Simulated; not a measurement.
# Counting the atoms in a cell of RuSe₂

RuSe₂ (space group Pa3̄, No. 205), with a = 5.881 Å. This is the relaxed structure, by LDA.

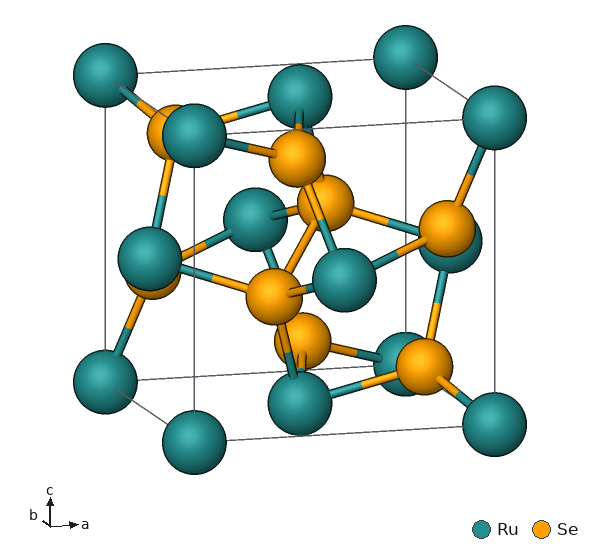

The picture shows more atoms than one cell owns: a corner is shared by eight cells, an edge by four and a face by two. That gives:

| element | place | drawn | share of each | atoms |
| --- | --- | --- | --- | --- |
| Ru | at a corner | 8 | 1/8 | 1 |
| Ru | on a face | 6 | 1/2 | 3 |
| Se | inside | 8 | 1 | 8 |

So the cell holds 4 Ru and 8 Se, which is four formula units of RuSe₂.

Its volume is 203.38 Å³ and the atoms in it weigh 1036.05 u, so the density is 1036.05 × 1.6605 / 203.38 = 8.46 g/cm³.

The run (cell relaxation, LDA, RuSe2, 12 atoms, k-mesh 8×8×8, cutoff 420 eV) took 85 s on 4 threads of Arm Neoverse V2, shared host.
